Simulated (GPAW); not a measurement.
## Bands by layer and vacuum level of the (100) face of fcc Al (5-atom slab)

Aim: the bands that angle-resolved photoemission would see on the (100) face of fcc Al (5-atom slab), and the vacuum level.

From the literature, measured:
- Work function, clean Al(100): 4.41 eV (quoted literature experimental value). Quoted in “Microstructure, Corrosion and Mechanical Properties of TiC Particles/Al-5Mg Composite Fillers for Tungsten Arc Welding of 5083 Aluminum Alloy”, 2019, pmc:6766326.
- Band energy, surface-state band bottom at Gamma-bar, energy below Fermi level: 2.76 eV (angle-resolved UPS (He I); sputtered and annealed clean single-crystal surface; Band bottom from a parabolic fit to the photoemission dispersion; Table II credits the experimental values to ref. 10). Quoted in “Theoretical analysis of the electronic structure of the stable and metastable c(2x2) phases of Na on Al(001): Comparison with angle-resolved ultra-violet photoemission spectra”, 1998, arxiv:cond-mat/9808012.

Main program and level: GPAW 26.7.0; DFT, PBEsol, PAW datasets of GPAW, plane waves, scalar-relativistic.

## 1. Starting point

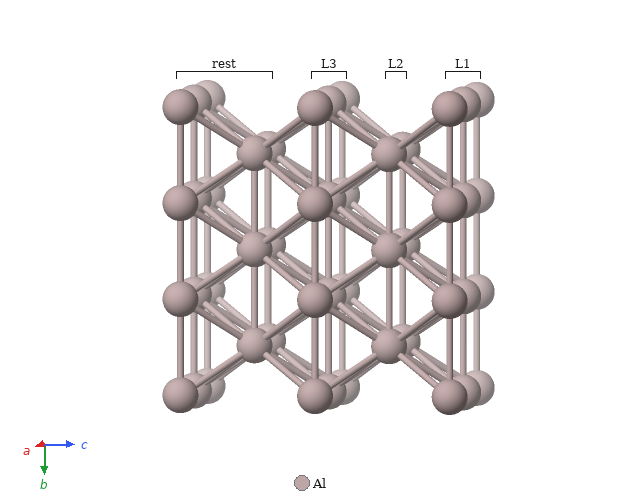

The starting structure, seen from the side, with the c axis across the page (aluminium light grey). 2×3×1 cells are drawn. Some periodic images of atoms are drawn too.

The cell holds 5 atoms: 5 Al. Its edges and angles: a = 2.864 Å, b = 2.864 Å, c = 22.100 Å, α = 90.0°, β = 90.0°, γ = 90.0°. It derives from Al. How the cell was made: stoichiometric; both faces alike; layers: 5. Regions: L1, 1 atom (1 Al); L2, 1 atom (1 Al); L3, 1 atom (1 Al); rest, 2 atoms (2 Al). Vacuum lies along c.

Coordinates:

```xyz
5
Lattice="2.8638 0.0000 0.0000 0.0000 2.8638 0.0000 0.0000 0.0000 22.1000" Properties=species:S:1:pos:R:3
Al    0.0000    0.0000   15.1000
Al    1.4319    1.4319   13.0750
Al    0.0000    0.0000   11.0500
Al    1.4319    1.4319    9.0250
Al    0.0000    0.0000    7.0000
```

## 2. Relaxing the atoms

Levels and vacuum steps follow bond lengths, so the atoms are relaxed first. 1 atoms are held to stand for the bulk.

File run.py:

```python
import json
import numpy as np
from ase import Atoms
from ase.parallel import paropen
from gpaw import GPAW, PW, FermiDirac, Mixer, MixerDif, setup_paths
from ase.constraints import FixAtoms
from ase.optimize import BFGS

setup_paths.insert(0, '.')
atoms = Atoms(['Al', 'Al', 'Al', 'Al', 'Al'],
              cell=[[2.863782, 0.0, 0.0], [0.0, 2.863782, 0.0], [0.0, 0.0, 22.1]],
              scaled_positions=[[0.0, 0.0, 0.683258], [0.5, 0.5, 0.591629], [0.0, 0.0, 0.5], [0.5, 0.5, 0.408371], [0.0, 0.0, 0.316742]],
              pbc=(True, True, True))
params = dict(mode=PW(420),
              xc='PBEsol',
              kpts={'size': (10, 10, 1), 'gamma': True},
              occupations=FermiDirac(0.05),
              nbands=-8,
              maxiter=200,
              txt='gs.txt',
              mixer=Mixer(0.05, 8, 80))
atoms.set_constraint(FixAtoms([2]))
atoms.calc = calc = GPAW(**params)
opt = BFGS(atoms, trajectory='relax.traj', logfile='relax.log')
done = opt.run(fmax=0.03, steps=45)
atoms.get_potential_energy()
ef = calc.get_fermi_level()
nk, ns = len(calc.get_ibz_k_points()), calc.get_number_of_spins()
out = dict(free=atoms.get_potential_energy(force_consistent=True), ef=ef, nel=calc.get_number_of_electrons(), cell=atoms.cell[:], frac=atoms.get_scaled_positions(wrap=False),
           eig=[[calc.get_eigenvalues(k, s) for k in range(nk)] for s in range(ns)], forces=atoms.get_forces(apply_constraint=False), done=bool(done))
out['v'] = calc.get_electrostatic_potential().mean(axis=(0, 1))
with paropen('out.json', 'w') as f:
    json.dump(out, f, default=lambda a: a.tolist())
```

Run with:

```sh
$ gpaw-setup -f PBEsol Al > setup.log
$ OMP_NUM_THREADS=1 mpirun -n 2 gpaw python run.py > run.log
```

Output:

```text
__  _  _
 | _ |_)|_||  |
 |__||  | ||/\| - 26.7.0

units:  Angstrom and eV
cores:  2
OpenMP: True

Versions:

Paths:
        _gpaw.cpython-312-x86_64-linux-gnu.so

Git-hashes:

OMP_NUM_THREADS: 1

Environment variables:
  GPAW_CPUPY:          False
  GPAW_DEBUG:          False
  GPAW_MPI_BACKEND:    cgpaw
  GPAW_MPI_OPTIONS:    None
  GPAW_NO_C_EXTENSION: False
  GPAW_NO_GPU_MPI:     False
  GPAW_TRACE:          False
  GPAW_USE_GPUS:       False

Input parameters:
  mode=PW(ecut=420.0),
  kpts=MonkhorstPack(size=(10, 10, 1), gamma=True),
  maxiter=200,
  mixer=Pulay(name='pulay', nmaxold=8, beta=0.05, weight=80, sigma=0.015, g_ss=None),
  nbands=-8,
  occupations=Occupations(name='fermi-dirac', width=0.05, fixmagmom=False),
  xc=XC(name='PBEsol')

Diagonalizing LCAO Hamiltonian
Converting LCAO to pw mode
   .------.
  /|      |
 * |      |
 | |      |
 | |      |
 | |      |
 | |      |
 | |      |
 | |      |
 | |      |
 | |      |
 Al|      |
 | | Al   |
 | |      |
 | |      |
 Al|      |
 | |      |
 | | Al   |
 | |      |
 | |      |
 Al|      |
 | |      |
 | |      |
 | |      |
[...]
| .------.
 |/      /
 *------*

Atoms  # Å, Bohr magnetons
|   | symbol |        x |        y |         z |    initial magnetic moments |
|---|--------|----------|----------|-----------|-----------------------------|
| 0 |     Al | 0.000000 | 0.000000 | 15.100002 | ( 0.0000,  0.0000,  0.0000) |
| 1 |     Al | 1.431891 | 1.431891 | 13.075001 | ( 0.0000,  0.0000,  0.0000) |
| 2 |     Al | 0.000000 | 0.000000 | 11.050000 | ( 0.0000,  0.0000,  0.0000) |
| 3 |     Al | 1.431891 | 1.431891 |  9.024999 | ( 0.0000,  0.0000,  0.0000) |
| 4 |     Al | 0.000000 | 0.000000 |  6.999998 | ( 0.0000,  0.0000,  0.0000) |

Unit cell  # Å
| periodic |        x |        y |         z |   lengths |    angles |
|----------|----------|----------|-----------|-----------|-----------|
|      yes | 2.863782 | 0.000000 |  0.000000 |  2.863782 | 90.000000 |
|      yes | 0.000000 | 2.863782 |  0.000000 |  2.863782 | 90.000000 |
|      yes | 0.000000 | 0.000000 | 22.100000 | 22.100000 | 90.000000 |

Number of symmetries: 16
Symmetry operations  # r_c * U_cc + t_c -> r_c
|    | kind |            matrix            |
|----|------|------------------------------|
|  0 |  E   |  1, 0, 0,  0, 1, 0,  0, 0, 1 |
|  1 |  σ   |  1, 0, 0,  0, 1, 0,  0, 0,-1 |
|  2 |  σ   |  1, 0, 0,  0,-1, 0,  0, 0, 1 |
|  3 |  C2  |  1, 0, 0,  0,-1, 0,  0, 0,-1 |
|  4 |  σ   |  0, 1, 0,  1, 0, 0,  0, 0, 1 |
|  5 |  C2  |  0, 1, 0,  1, 0, 0,  0, 0,-1 |
|  6 |  C4  |  0, 1, 0, -1, 0, 0,  0, 0, 1 |
|  7 |  S4  |  0, 1, 0, -1, 0, 0,  0, 0,-1 |
|  8 |  C4  |  0,-1, 0,  1, 0, 0,  0, 0, 1 |
|  9 |  S4  |  0,-1, 0,  1, 0, 0,  0, 0,-1 |
| 10 |  σ   |  0,-1, 0, -1, 0, 0,  0, 0, 1 |
| 11 |  C2  |  0,-1, 0, -1, 0, 0,  0, 0,-1 |
| 12 |  σ   | -1, 0, 0,  0, 1, 0,  0, 0, 1 |
| 13 |  C2  | -1, 0, 0,  0, 1, 0,  0, 0,-1 |
| 14 |  C2  | -1, 0, 0,  0,-1, 0,  0, 0, 1 |
| 15 |  i   | -1, 0, 0,  0,-1, 0,  0, 0,-1 |

BZ-sampling:
  Number of BZ points: 100
  Number of IBZ points: 21

  Monkhorst-Pack size: [10, 10, 1]
  Monkhorst-Pack shift: [0.05, 0.05, 0.0]

K-points  # in reciprocal-cell coordinates
|     |                                coordinates |     weight |
|-----|--------------------------------------------|------------|
|   0 | (  0.00000000,   0.00000000,   0.00000000) | 0.01000000 |
|   1 | (  0.10000000,   0.00000000,   0.00000000) | 0.04000000 |
|   2 | (  0.10000000,   0.10000000,   0.00000000) | 0.04000000 |
|   3 | (  0.20000000,   0.00000000,   0.00000000) | 0.04000000 |
|   4 | (  0.20000000,   0.10000000,   0.00000000) | 0.08000000 |
|   5 | (  0.20000000,   0.20000000,   0.00000000) | 0.04000000 |
|   6 | (  0.30000000,   0.00000000,   0.00000000) | 0.04000000 |
|   7 | (  0.30000000,   0.10000000,   0.00000000) | 0.08000000 |
|   8 | (  0.30000000,   0.20000000,   0.00000000) | 0.08000000 |
|   9 | (  0.30000000,   0.30000000,   0.00000000) | 0.04000000 |
| ... |                                            |            |
|  20 | (  0.50000000,   0.50000000,   0.00000000) | 0.01000000 |

Plane wave coefficients: 3561
Cutoff: 420.0 eV

Spin-components: 1 (collinear spins)
Bands:           15
Projectors:      25
Spin-degeneracy: 2
Datatype:        complex128

  Storage: CPU
  Wave functions: 17_886_960 bytes (8_943_480 per core)
  Projectors: 22_656_816 bytes (11_328_408 per core)

Parallelization:
  kpt:    2
  domain: 1
  band:   1

Density:
  Valence electrons: 15.0
  Components: 1
  Grid points: [ 14  14 105]
  Charge: 0.0  # |e|

Potential:
  Grid points: [ 14  14 105]

species:
  Al:
    name:    Aluminium
    Z:       13.0
    valence: 3
    core:    10
    charge:  0.0  # [|e|]
    compensation charges:
      type: gauss
      rc: 0.34  # [Å]
      lmax: 2
    cutoffs:
      filter: 1.91  # [Å]
      core: 2.36  # [Å]
    projectors
    | kind |    occ | energy [eV] | rcut [Å] |
    |------|--------|-------------|----------|
    |   3s |  2.000 |      -7.715 |    1.085 |
    |   3p |  1.000 |      -2.689 |    1.085 |
    |    s |        |      19.497 |    1.085 |
    |    p |        |      24.522 |    1.085 |
    |    d |        |       0.000 |    1.085 |

    Using partial waves for Al as LCAO basis

Reference energy: -32950.638634  # eV

eigensolver:
  PPCG
  Converge bands: occupied
  niter=2

density mixing:
  Pulay-Mixer
  Linear mixing parameters: 0.05
  Old densities: 8
  Fourier metric: weight=80, sigma=0.015

occupation numbers:
  Fermi-Dirac:
    width: 0.0500  # eV

poisson solver:
  ecut: 3360.0  # eV

xc functional:
  name: PBEsol with 2 nearest neighbor stencil

Initialization done in: 1.844 s

convergence criteria:
- Maximum [total energy] change in last 3 cyles: 0.0005 eV / valence electron
- Maximum integral of absolute [dens]ity change: 0.0001 electrons / valence electron
- Maximum integral of absolute [eigenst]ate change: 4e-08 eV^2 / valence electron
maximum number of iterations: 200

SCF iterations
|iter     |     time |      energy | eigst |  dens |
|---------|----------|-------------|-------|-------|
|iter:   1|          |  -19.481209 | -0.15 |       |
|iter:   2|          |  -19.383942 | -1.56 | -0.91 |
|iter:   3|          |  -19.338775 | -2.73 | -0.97 |
|iter:   4|          |  -19.286994 | -2.66 | -1.02 |
|iter:   5|          |  -19.326462 | -2.98 | -1.22 |
|iter:   6|          |  -19.275446 | -3.03 | -1.37 |
|iter:   7|          |  -19.281963 | -3.68 | -1.82 |
|iter:   8|          |  -19.275328c| -3.93 | -1.92 |
|iter:   9|          |  -19.275352c| -5.16 | -2.80 |
[...]
|---------|----------|-------------|-------|-------|
|iter:   1|          |  -19.366115 | -2.79 |       |
|iter:   2|          |  -19.288315 | -3.33 | -1.43 |
|iter:   3|          |  -19.283862 | -4.30 | -2.05 |
[...]
|iter:  10|          |  -19.280262c| -7.40c| -3.66 |
|iter:  11|          |  -19.280261c| -8.25c| -4.06c|

Converged in 11 steps
SCF loop duration: 8.827 s (0.802 s/step)
Energy contributions relative to reference atoms: (reference = -32950.638634)

Energy contributions:
  Kinetic:          13.981672
  Coulomb:          -6.959761
  Zero:             -0.024957
  External:          0.000000
  Xc:              -26.265640
  Entropy:          -0.023151
  Spinorbit:         0.000000
  ----------------------------
  Free energy:     -19.291837
  Extrapolated:    -19.280261

dipole moment: (-14.796158, -14.796158, 0.000214)  # |e|*Ang

Fermi level: 0.993
Eigenvalues  # (at kpt = [0.000, 0.000, 0.000])
| band index |      eig [eV] | occ [0-2] |
|------------|---------------|-----------|
[...]
No gap
No difference between direct/indirect transitions

Forces  # eV/Ang
|        x |        y |        z |
|----------|----------|----------|
[...]
Force computation time: 0.136  # s
   .------.
  /|      |
 * |      |
[...]
Al|      |
[...]
| | Al   |
[...]
Al|      |
[...]
| | Al   |
[...]
Al|      |
[...]
| .------.
 |/      /
 *------*

Atoms  # Å, Bohr magnetons
|   | symbol |         x |         y |         z |    initial magnetic moments |
|---|--------|-----------|-----------|-----------|-----------------------------|
[...]
| 2 |     Al |  0.000000 |  0.000000 | 11.050000 | ( 0.0000,  0.0000,  0.0000) |
| 3 |     Al |  1.431891 |  1.431891 |  8.966430 | ( 0.0000,  0.0000,  0.0000) |
| 4 |     Al |  0.000000 | -0.000000 |  6.945728 | ( 0.0000,  0.0000,  0.0000) |

Unit cell  # Å
| periodic |        x |        y |         z |   lengths |    angles |
|----------|----------|----------|-----------|-----------|-----------|
|      yes | 2.863782 | 0.000000 |  0.000000 |  2.863782 | 90.000000 |
|      yes | 0.000000 | 2.863782 |  0.000000 |  2.863782 | 90.000000 |
|      yes | 0.000000 | 0.000000 | 22.100000 | 22.100000 | 90.000000 |

Initialization done in: 0.291 s

convergence criteria:
- Maximum [total energy] change in last 3 cyles: 0.0005 eV / valence electron
- Maximum integral of absolute [dens]ity change: 0.0001 electrons / valence electron
- Maximum integral of absolute [eigenst]ate change: 4e-08 eV^2 / valence electron
maximum number of iterations: 200

SCF iterations
|iter     |     time |      energy | eigst |  dens |
|---------|----------|-------------|-------|-------|
|iter:   1|          |  -19.306667 | -3.26 |       |
|iter:   2|          |  -19.285396 | -3.86 | -1.70 |
|iter:   3|          |  -19.283776 | -4.84 | -2.23 |
[...]
|iter:   8|          |  -19.281512c| -6.13 | -3.21 |
|iter:   9|          |  -19.281518c| -7.28 | -3.56 |
|iter:  10|          |  -19.281523c| -7.70c| -4.21c|

Converged in 10 steps
SCF loop duration: 7.916 s (0.792 s/step)
Energy contributions relative to reference atoms: (reference = -32950.638634)

Energy contributions:
  Kinetic:          13.400075
  Coulomb:          -6.519967
  Zero:             -0.024512
  External:          0.000000
  Xc:              -26.125877
  Entropy:          -0.022485
  Spinorbit:         0.000000
  ----------------------------
  Free energy:     -19.292765
  Extrapolated:    -19.281523

dipole moment: (-14.796468, -14.796468, 0.000275)  # |e|*Ang

Fermi level: 0.996
Eigenvalues  # (at kpt = [0.000, 0.000, 0.000])
| band index |      eig [eV] | occ [0-2] |
|------------|---------------|-----------|
[...]
No gap
No difference between direct/indirect transitions

Forces  # eV/Ang
|        x |        y |        z |
|----------|----------|----------|
[...]
| -0.00000 | -0.00000 |  0.00000 |  # Al   2
|  0.00000 |  0.00000 |  0.05894 |  # Al   3
|  0.00000 |  0.00000 | -0.04713 |  # Al   4

Force computation time: 0.143  # s
   .------.
  /|      |
 * |      |
[...]
Al|      |
[...]
| | Al   |
[...]
Al|      |
[...]
| | Al   |
 | |      |
 | |      |
 | |      |
 Al|      |
 | |      |
 | |      |
 | |      |
 | |      |
 | |      |
 | .------.
 |/      /
 *------*

Atoms  # Å, Bohr magnetons
|   | symbol |         x |         y |         z |    initial magnetic moments |
|---|--------|-----------|-----------|-----------|-----------------------------|
| 0 |     Al | -0.000000 | -0.000000 | 15.169249 | ( 0.0000,  0.0000,  0.0000) |
| 1 |     Al |  1.431891 |  1.431891 | 13.134102 | ( 0.0000,  0.0000,  0.0000) |
| 2 |     Al |  0.000000 |  0.000000 | 11.050000 | ( 0.0000,  0.0000,  0.0000) |
| 3 |     Al |  1.431891 |  1.431891 |  8.965898 | ( 0.0000,  0.0000,  0.0000) |
| 4 |     Al |  0.000000 |  0.000000 |  6.930751 | ( 0.0000,  0.0000,  0.0000) |

Unit cell  # Å
| periodic |        x |        y |         z |   lengths |    angles |
|----------|----------|----------|-----------|-----------|-----------|
|      yes | 2.863782 | 0.000000 |  0.000000 |  2.863782 | 90.000000 |
|      yes | 0.000000 | 2.863782 |  0.000000 |  2.863782 | 90.000000 |
|      yes | 0.000000 | 0.000000 | 22.100000 | 22.100000 | 90.000000 |

Initialization done in: 0.240 s

convergence criteria:
- Maximum [total energy] change in last 3 cyles: 0.0005 eV / valence electron
- Maximum integral of absolute [dens]ity change: 0.0001 electrons / valence electron
- Maximum integral of absolute [eigenst]ate change: 4e-08 eV^2 / valence electron
maximum number of iterations: 200

SCF iterations
|iter     |     time |      energy | eigst |  dens |
|---------|----------|-------------|-------|-------|
|iter:   1|          |  -19.294309 | -3.46 |       |
|iter:   2|          |  -19.286551 | -4.31 | -1.88 |
|iter:   3|          |  -19.285040 | -5.04 | -2.17 |
|iter:   4|          |  -19.282871c| -4.34 | -2.28 |
|iter:   5|          |  -19.282591c| -5.33 | -2.88 |
|iter:   6|          |  -19.282636c| -5.66 | -2.96 |
|iter:   7|          |  -19.282595c| -6.02 | -3.01 |
|iter:   8|          |  -19.282528c| -6.34 | -3.25 |
|iter:   9|          |  -19.282528c| -7.28 | -3.52 |
|iter:  10|          |  -19.282536c| -7.79c| -3.99 |
|iter:  11|          |  -19.282534c| -7.92c| -4.36c|

Converged in 11 steps
SCF loop duration: 8.002 s (0.727 s/step)
Energy contributions relative to reference atoms: (reference = -32950.638634)

Energy contributions:
  Kinetic:          12.872844
  Coulomb:          -6.120459
  Zero:             -0.024126
  External:          0.000000
  Xc:              -25.999816
  Entropy:          -0.021955
  Spinorbit:         0.000000
  ----------------------------
  Free energy:     -19.293511
  Extrapolated:    -19.282534

dipole moment: (-14.796841, -14.796841, 0.000013)  # |e|*Ang

Fermi level: 1.002
Eigenvalues  # (at kpt = [0.000, 0.000, 0.000])
| band index |      eig [eV] | occ [0-2] |
|------------|---------------|-----------|
[...]
|          7 |         3.983 |     0.000 |
|          8 |         4.914 |     0.000 |
|          9 |         6.190 |     0.000 |
|         10 |         6.314 |     0.000 |
|         11 |         6.876 |     0.000 |
|         12 |         6.876 |     0.000 |
|         13 |         7.624 |     0.000 |
|         14 |         7.624 |     0.000 |

No gap
No difference between direct/indirect transitions

Forces  # eV/Ang
|       x |       y |        z |
|---------|---------|----------|
| 0.00000 | 0.00000 |  0.00602 |  # Al   0
| 0.00000 | 0.00000 | -0.01965 |  # Al   1
| 0.00000 | 0.00000 |  0.00000 |  # Al   2
| 0.00000 | 0.00000 |  0.01965 |  # Al   3
| 0.00000 | 0.00000 | -0.00602 |  # Al   4

Force computation time: 0.128  # s
```

The job ended after 67 s (2 MPI ranks of Intel Xeon at 2.80GHz (Skylake/Cascade Lake), shared host).

Relaxation path:

```
step  energy less that of the first step (eV)  largest force (eV/Å)
   1                                   0.0000                0.0817
   2                                  -0.0002                0.0760
   3                                  -0.0022                0.0637
   4                                  -0.0026                0.0780
   5                                  -0.0029                0.0811
   6                                  -0.0048                0.0685
   7                                  -0.0061                0.0589
   8                                  -0.0071                0.0196
```

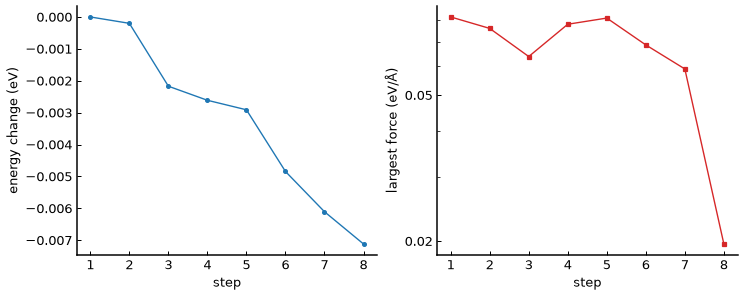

Energy and largest force along the relaxation.

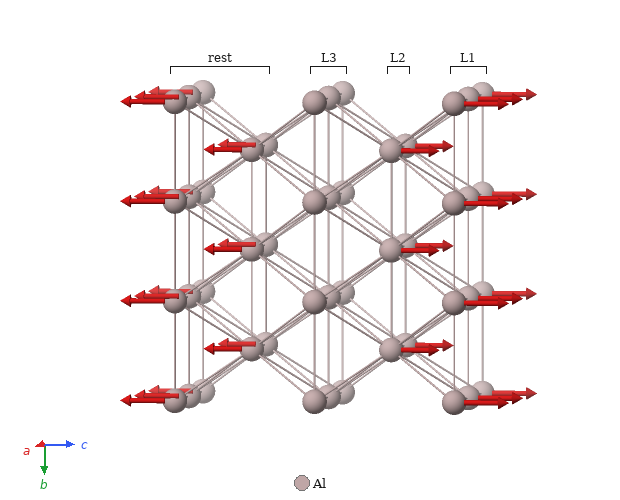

Displacements in the relaxation, exaggerated; the longest in the cell stands for 0.07 Å. 2×3×1 cells are drawn. Some periodic images of atoms are drawn too.

The atoms that moved most (Å):

| atom | dx | dy | dz | length |
| --- | --- | --- | --- | --- |
| Al5 | 0.000 | 0.000 | -0.069 | 0.069 |
| Al1 | 0.000 | 0.000 | 0.069 | 0.069 |
| Al4 | 0.000 | 0.000 | -0.059 | 0.059 |
| Al2 | 0.000 | 0.000 | 0.059 | 0.059 |

Final coordinates:

```
Al
1.0
     2.86378    0.00000    0.00000
     0.00000    2.86378    0.00000
     0.00000    0.00000   22.10000
Al
5
Direct
  0.00000 0.00000 0.68639
  0.50000 0.50000 0.59430
  0.00000 0.00000 0.50000
  0.50000 0.50000 0.40570
  0.00000 0.00000 0.31361
```

Numbers from this step:

- free energy: -19.29 eV
- Fermi energy: 1.002 eV
- work function, upper face: 4.310 eV
- work function, lower face: 4.310 eV

The relaxation ends 1.4 meV an atom lower, with a reported largest force of 0.020 eV/Å.

(Part 1 of 2 ends here.)

[Logs are printed without paths, hosts, clocks, repeated set-up lines and the standing remarks that a program may print on its own settings, such as how far it seeks lower states.]

[Hosts, paths, dates, database ids (printed as entryN), source tags and the programs' standing remarks are cut or masked in the printed files.]

[Maps of the electrostatic potential energy from the unnamed code leave out the sawtooth potential of an applied field or a dipole correction, so their vacuum need not be flat; work functions include it.]
